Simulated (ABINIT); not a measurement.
**Optical response of BeSe**

Aim: the dielectric function of BeSe, and the optical constants that follow from it. The cell comes from an older database entry, whose edges can differ from later determinations, mostly by under a per cent.

Main program and level: ABINIT 10.8.3; DFT, PBE, plane waves with norm-conserving potentials (PseudoDojo), scalar-relativistic, independent-particle linear optical response without local fields.

The database entry behind the starting cell differs from later determinations by our own check (about 1.3 % short), so it need not match the best structure at ambient conditions.

## 1. The starting structure

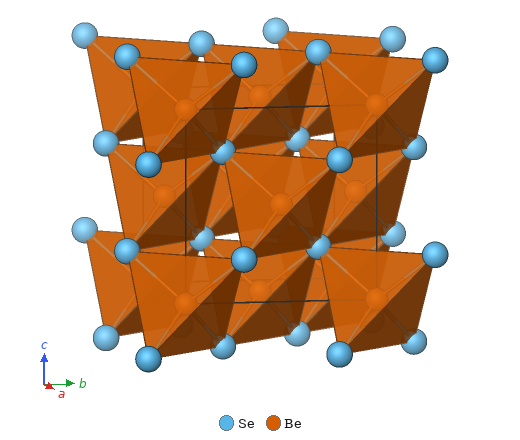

Start, viewed slightly off an axis; selenium blue, beryllium orange. This picture shows the conventional cell, with its axes. Some periodic images of atoms are drawn too.

## 2. Ground state, bands and velocity matrix elements

First the ground state: is it a metal or has it a gap?

This step: DFT, PBE, plane waves with norm-conserving potentials (PseudoDojo), scalar-relativistic, ground state, bands at fixed density and velocity matrix elements (ABINIT 10.8.3).

File run.abi:

```
# ground state, bands on a dense mesh, and the derivatives d/dk of the wave functions
ndtset 3

ngkpt1 8 8 8
shiftk1 0.0 0.0 0.0
tolvrs1 1.0d-12
nband1 14
prtden1 1

iscf2 -2
getden2 1
ngkpt2 12 12 12
shiftk2 0.0 0.0 0.0
kptopt2 1
nband2 29
nbdbuf2 4
tolwfr2 1.0d-14

optdriver3 8
wfk_task3 "wfk_ddk"
prtevk3 1
getwfk3 2
getden3 1
iscf3 -2
ngkpt3 12 12 12
shiftk3 0.0 0.0 0.0
kptopt3 1
nband3 29

nshiftk 1
occopt 3
tsmear 0.001837
ecut 45.0
nstep 80
iomode 3
chksymbreak 0
chkprim 0
chksymtnons 0
acell 3*1.0 Angstrom
rprim
  0.000000000000 2.535000000000 2.535000000000
  2.535000000000 0.000000000000 2.535000000000
  2.535000000000 2.535000000000 0.000000000000
natom 2
ntypat 2
znucl 34 4
typat 1 2
xred
  0.750000000000 0.750000000000 0.750000000000
  0.000000000000 0.000000000000 0.000000000000
pseudos "Se.upf, Be.upf"
```

On the command line:

```
$ mpirun -n 4 abinit run.abi
```

Numbers of over 12 decimals in the logs are rounded to 6 here.

The program printed:

```text
DATASET    1 : space group F-4 3 m (#216); Bravais cF (face-center cubic)
 DATASET    2 : space group F-4 3 m (#216); Bravais cF (face-center cubic)
 DATASET    3 : space group F-4 3 m (#216); Bravais cF (face-center cubic)
            ngfft          45      45      45
                         0.04688    0.04688    0.04688    0.04688    0.04688    0.02344
                         0.01172    0.04688    0.04688    0.04688    0.02344    0.01172
                         0.04688    0.02344    0.00586    0.04688    0.09375    0.04688
                         0.04688    0.09375    0.04688    0.02344    0.01172
                         0.00231    0.00347    0.01389    0.01389    0.01389    0.01389
                         0.01389    0.01389    0.01389    0.01389    0.01389    0.00694
                         0.00347    0.01389    0.01389    0.01389    0.01389    0.01389
                         0.01389    0.01389    0.00694    0.00347    0.01389    0.01389
                         0.01389    0.01389    0.01389    0.00694    0.00347    0.01389
                         0.01389    0.01389    0.00694    0.00347    0.01389    0.00694
                         0.00174    0.01389    0.02778    0.02778    0.02778    0.01389
                         0.00231    0.00347    0.01389    0.01389    0.01389    0.01389
                         0.01389    0.01389    0.01389    0.01389    0.01389    0.00694
                         0.00347    0.01389    0.01389    0.01389    0.01389    0.01389
                         0.01389    0.01389    0.00694    0.00347    0.01389    0.01389
                         0.01389    0.01389    0.01389    0.00694    0.00347    0.01389
                         0.01389    0.01389    0.00694    0.00347    0.01389    0.00694
[...]
== DATASET  1 ==================================================================
 Real(R)+Recip(G) space primitive vectors, cartesian coordinates (Bohr,Bohr^-1):
 R(1)=  0.0000000  4.7904557  4.7904557  G(1)= -0.1043742  0.1043742  0.1043742
 R(2)=  4.7904557  0.0000000  4.7904557  G(2)=  0.1043742 -0.1043742  0.1043742
 R(3)=  4.7904557  4.7904557  0.0000000  G(3)=  0.1043742  0.1043742 -0.1043742
 Unit cell volume ucvol=  2.1986722E+02 bohr^3
 Angles (23,13,12)=  6.00000000E+01  6.00000000E+01  6.00000000E+01 degrees
 getcut: wavevector=  0.0000  0.0000  0.0000  ngfft=  45  45  45
     iter   Etot(hartree)      deltaE(h)  residm     vres2
 ETOT  1  -134.94803841187    -1.349E+02 1.857E+00 2.533E+01
 ETOT  2  -135.24778530640    -2.997E-01 1.778E-02 9.163E+00
 ETOT  3  -135.24851009917    -7.248E-04 8.028E-02 2.106E-01
 ETOT  4  -135.24852100268    -1.090E-05 3.181E-03 2.123E-02
 ETOT  5  -135.24852283701    -1.834E-06 1.627E-03 7.576E-05
 ETOT  6  -135.24852283917    -2.163E-09 1.831E-04 7.385E-06
 ETOT  7  -135.24852283949    -3.220E-10 2.300E-04 7.512E-07
 ETOT  8  -135.24852283952    -2.129E-11 2.415E-05 9.782E-09
 ETOT  9  -135.24852283951     5.400E-13 2.562E-05 4.694E-11
 ETOT 10  -135.24852283952    -9.379E-13 2.158E-06 2.845E-13
 At SCF step   10       vres2   =  2.84E-13 < tolvrs=  1.00E-12 =>converged.
 Cartesian components of stress tensor (hartree/bohr^3)
  sigma(1 1)= -1.87708286E-04  sigma(3 2)=  0.00000000E+00
  sigma(2 2)= -1.87708286E-04  sigma(3 1)=  0.00000000E+00
  sigma(3 3)= -1.87708286E-04  sigma(2 1)=  0.00000000E+00
 Mean square residual over all n,k,spin=   60.191E-10; max=  21.582E-07
 Fermi (or HOMO) energy (hartree) =   0.19761   Average Vxc (hartree)=  -0.37764
 Eigenvalues (hartree) for nkpt=  29  k points:
 kpt#   1, nband= 14, wtk=  0.00195, kpt=  0.0000  0.0000  0.0000 (reduced coord)
  -3.50850   -1.57105   -1.57105   -1.57105   -1.57077   -1.57077   -0.36728    0.15048
[...]
2.00000    2.00000    2.00000    2.00000    2.00000    2.00000    2.00000    2.00000
[...]
kinetic             :  8.70953016983779E+01
hartree             :  3.81713584746665E+01
xc                  : -2.66866879245608E+01
Ewald energy        : -7.04385117318806E+01
psp_core            :  2.96825474169109E+00
local_psp           : -1.04455766544865E+02
non_local_psp       : -6.19024715529451E+01
internal            : -1.35248522839516E+02
'-kT*entropy'       : -9.61249664598936E-15
total_energy        : -1.35248522839516E+02
total_energy_eV     : -3.68029979418445E+03
 Cartesian components of stress tensor (hartree/bohr^3)
  sigma(1 1)= -1.87708286E-04  sigma(3 2)=  0.00000000E+00
  sigma(2 2)= -1.87708286E-04  sigma(3 1)=  0.00000000E+00
  sigma(3 3)= -1.87708286E-04  sigma(2 1)=  0.00000000E+00
-Cartesian components of stress tensor (GPa)         [Pressure=  5.5226E+00 GPa]
== DATASET  2 ==================================================================
 Real(R)+Recip(G) space primitive vectors, cartesian coordinates (Bohr,Bohr^-1):
 R(1)=  0.0000000  4.7904557  4.7904557  G(1)= -0.1043742  0.1043742  0.1043742
 R(2)=  4.7904557  0.0000000  4.7904557  G(2)=  0.1043742 -0.1043742  0.1043742
 R(3)=  4.7904557  4.7904557  0.0000000  G(3)=  0.1043742  0.1043742 -0.1043742
 Unit cell volume ucvol=  2.1986722E+02 bohr^3
 Angles (23,13,12)=  6.00000000E+01  6.00000000E+01  6.00000000E+01 degrees
 getcut: wavevector=  0.0000  0.0000  0.0000  ngfft=  45  45  45
 Mean square residual over all n,k,spin=   43.708E-16; max=  99.999E-16
 Eigenvalues (hartree) for nkpt=  72  k points:
 kpt#   1, nband= 29, wtk=  0.00058, kpt=  0.0000  0.0000  0.0000 (reduced coord)
  -3.50850   -1.57105   -1.57105   -1.57105   -1.57077   -1.57077   -0.36728    0.15048
   0.15048    0.15048    0.32310    0.33512    0.33512    0.33512    0.60332    0.61792
   0.61792    0.69316    0.69316    0.69316    0.85650    1.21085    1.21085    1.21085
   1.37490    1.37490    1.37490    1.43919    1.43928
== DATASET  3 ==================================================================
            ngfft          45      45      45
[...]
0.04688    0.09375    0.04688    0.02344    0.01172
[...]
0.00174    0.01389    0.02778    0.02778    0.02778    0.01389
                         0.00231    0.00347    0.01389    0.01389    0.01389    0.01389
                         0.01389    0.01389    0.01389    0.01389    0.01389    0.00694
                         0.00347    0.01389    0.01389    0.01389    0.01389    0.01389
                         0.01389    0.01389    0.00694    0.00347    0.01389    0.01389
                         0.01389    0.01389    0.01389    0.00694    0.00347    0.01389
                         0.01389    0.01389    0.00694    0.00347    0.01389    0.00694
                         0.00174    0.01389    0.02778    0.02778    0.02778    0.01389
[shortened to cell, iterations, levels, energies and stress; the echo of variables, forces, comments, warnings and credits are left out]
```

Wall time 66 s (4 MPI ranks of Arm Neoverse V1, shared host); peak memory 0.12 GiB; 4.4 min of CPU time.

Numbers from this step:

* total energy: -135.2 Ha
* gap on the k-mesh: 2.536 eV
* direct gap on the mesh: 4.697 eV

There is a gap, 2.54 eV on this mesh (points off the mesh can give less), so no carriers' term is needed.

## 3. Optical response

The spectrum is a sum over vertical transitions between filled and empty bands at the fixed density, so many empty bands are needed.

This step: DFT, PBE, plane waves with norm-conserving potentials (PseudoDojo), scalar-relativistic, independent-particle linear optical response without local fields (ABINIT 10.8.3).

File optic.abi:

```
&FILES
 ddkfile_1 = 'runo_DS3_1_EVK.nc',
 ddkfile_2 = 'runo_DS3_2_EVK.nc',
 ddkfile_3 = 'runo_DS3_3_EVK.nc',
 wfkfile = 'runo_DS2_WFK.nc'
/
&PARAMETERS
 broadening = 0.001837,
 domega = 0.0020212,
 maxomega = 0.80849,
 scissor = 0.0,
 tolerance = 0.002,
 nband_sum = 25
/
&COMPUTATIONS
 num_lin_comp = 1,
 lin_comp = 11,
 num_nonlin_comp = 0,
 num_linel_comp = 0,
 num_nonlin2_comp = 0
/
```

On the command line:

```
$ optic optic.abi
```

The program printed:

```text

 OPTIC has originally been developed by
 S. Sharma, J. K. Dewhurst and C. Ambrosch-Draxl, Phys. Rev. B 67, 165332 (2003), and
 S. Sharma and C. Ambrosch-Draxl, Physica Scripta T 109 (2004).

 rprimd(bohr)      =   0.00000   4.79046   4.79046
                       4.79046   0.00000   4.79046
                       4.79046   4.79046   0.00000
 natom             =       2
 nkpt,mband        =      72      29
 ecut              =  45.00000 Ha
 newocc: new Fermi energy is       0.196964 , with nelect=     20.000000, Number of bisection calls: 10
 Fermi level: 5.3597  (eV)

 fermie            =   0.19696 Ha   5.35967 eV
 Scissor shift     =   0.00000 Ha
 Tolerance on closeness to singularities     =   0.00200 Ha
 Smearing factor      =   0.00184 Ha
 Will use the antiresonant approximation (meaning that the antiresonant terms are neglected)
 Will not perform the bands decomposition
 linear coeffs to be calculated :
 11
 non-linear coeffs to be calculated :

 electronic part of electro-optic coeffs to be calculated :

 non-linear coeffs (V2) to be calculated :

 linear optic matrix elements will be printed :0
 optic : Call pmat2cart
 No scissor shift to be applied. Returning to main optic routine.
 optic : Call linopt
  linopt            1           1
 calculated the component:           1           1   of dielectric function
  with broadening:         (0.000000,1.83700000000000009E-003)
 and scissors shift:   0.000000
 energy window:   132.884280      eV   4.883407      Ha
 optic : Call nlinopt
 optic : Call linelop
 optic : Call nonlinopt

================================================================================

 Calculation completed.
-
program: optic
version: 10.8.3
start_datetime:
end_datetime:
overall_cpu_time:           0.2
overall_wall_time:           0.2
mpi_procs: 1
omp_threads: 1
...
```

Elapsed: 0.62 s, on 1 thread; peak memory 0.05 GiB.

Numbers from this step:

```
electronic dielectric constant ε∞, mean over x, y and z (by symmetry where fewer were run) : 6.437
```

The Im ε, E ∥ x has structure finer than the step of the table below, so its rows give means over 1 eV, whole bins alone (the curve runs from 0.0550 to 21.9 eV). Peaks (eV: height): 5.3: 14.3, 6.3: 27.5, 7.0: 19.5, 7.6: 11.8, 8.8: 7.50.

Sum at mesh points, not converged in k; values under the direct gap are tails of Lorentzian lines. Table of Im ε, E ∥ x by photon energy; means over each step:

```csv
photon energy (eV),"Im ε, E ∥ x"
1,0.0129
2,0.0307
3,0.0648
4,0.181
5,4.56
6,18.5
7,14.3
8,7.20
9,5.47
10,2.03
11,2.20
12,1.49
13,1.25
14,0.810
15,0.679
16,0.552
17,0.469
18,0.378
19,0.393
20,0.245
21,0.203
```

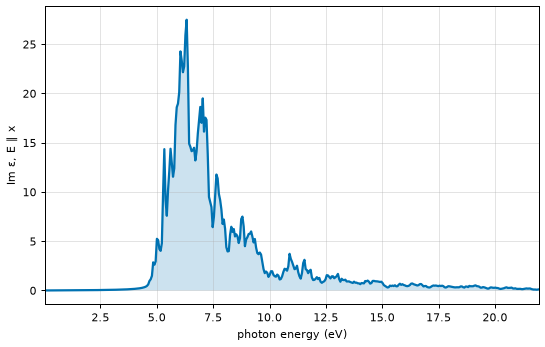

Im ε, E ∥ x against photon energy.

The reflectivity at normal incidence, E ∥ x has structure finer than the step of the table below, so its rows give means over 1 eV, whole bins alone (the curve runs from 0.0550 to 21.9 eV). Peaks (eV: height): 6.4: 62.0, 7.3: 66.7, 8.1: 66.3, 9.8: 74.4, 11.9: 66.7, 12.3: 65.5, 15.2: 68.7.

Sum at mesh points, not converged in k. Reflectivity at normal incidence, E ∥ x against photon energy; means over each step:

```
photon energy (eV)  reflectivity at normal incidence, E ∥ x (%)
                 1                                         19.3
                 2                                         20.4
                 3                                         22.6
                 4                                         27.0
                 5                                         37.0
                 6                                         49.5
                 7                                         54.4
                 8                                         54.7
                 9                                         53.1
                10                                         65.9
                11                                         44.5
                12                                         55.6
                13                                         47.9
                14                                         48.5
                15                                         50.5
                16                                         39.4
                17                                         38.9
                18                                         34.6
                19                                         27.7
                20                                         29.2
                21                                         23.1
```

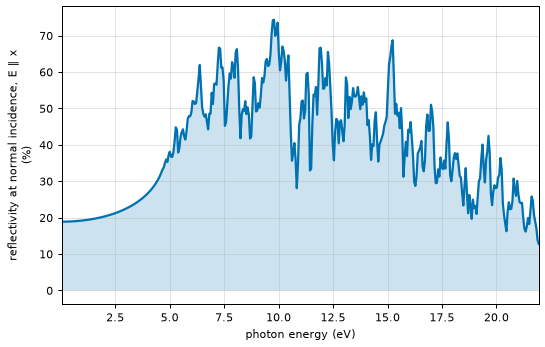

Reflectivity at normal incidence, E ∥ x against photon energy.

The loss function −Im 1/ε at q → 0, E ∥ x has structure finer than the step of the table below, so its rows give means over 2 eV, whole bins alone (the curve runs from 0.0550 to 21.9 eV). Peaks (eV: height): 17.2: 2.27, 18.6: 3.39, 19.7: 5.19, 20.2: 6.43, 21.0: 5.73, 21.6: 5.50.

Sum at mesh points, not converged in k; values under the direct gap are tails of Lorentzian lines. The loss function −Im 1/ε at q → 0, E ∥ x by energy loss; means over each step:

```csv
energy loss (eV),"loss function −Im 1/ε at q → 0, E ∥ x"
2,6.3e-4
4,0.00294
6,0.0396
8,0.0987
10,0.177
12,0.296
14,0.507
16,1.02
18,2.17
20,3.59
```

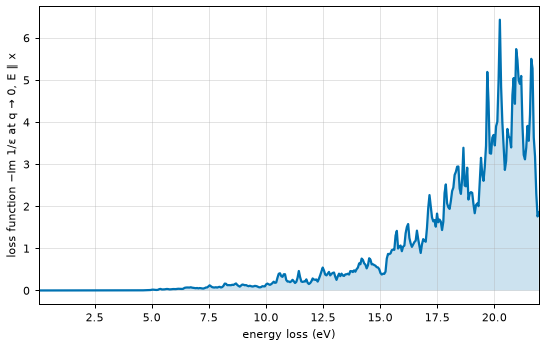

Loss function −Im 1/ε at q → 0, E ∥ x against energy loss.

From ε follow the optical constants at some laser and lamp lines:

```
wavelength (nm)     n      k  R (%)     1/α
           1064  2.57  0.003   19.3   29 µm
            633  2.64  0.006   20.3  9.1 µm
            532  2.68  0.007   20.9  5.9 µm
            405  2.82  0.012   22.7  2.8 µm
            365  2.91  0.015   23.8  1.9 µm
            308  3.15  0.026   26.9  940 nm
            193  2.46  3.321   57.1  4.6 nm
```

Below the direct gap, k and the depth come from the tails of the Lorentzian lines, not from transitions.

Rows near the edge hang on the gap, which this functional as a rule makes too small, and phonon-assisted absorption is left out.

## 4. Outcome

* electronic dielectric constant ε∞, mean over x, y and z (by symmetry where fewer were run) (independent particles): 6.44

In words: At this level (PBE, independent particles) BeSe has ε∞ = 6.44 and n = 2.55 at 1550 nm. On the mesh the gap is 2.54 eV and the least direct gap 4.70 eV, so on this mesh the band edges lie at different points. Excitons and phonon-assisted transitions are missing, and so are local fields; PBE gaps are as a rule too small, which pulls the onset down and ε∞ up. The sum runs over mesh points 0.18 Å⁻¹ apart with no interpolation, so peaks are partly noise of the mesh and static values carry its error. Besides steps told in other documents, this task had 1 run with a known fault of program or setting; those not told in a step above aren't shown.

[Logs are printed without paths, hosts, clocks, repeated set-up lines and the standing remarks that a program may print on its own settings, such as how far it seeks lower states.]

[Hosts, paths, dates, database ids (printed as entryN), source tags and the programs' standing remarks are cut or masked in the printed files.]
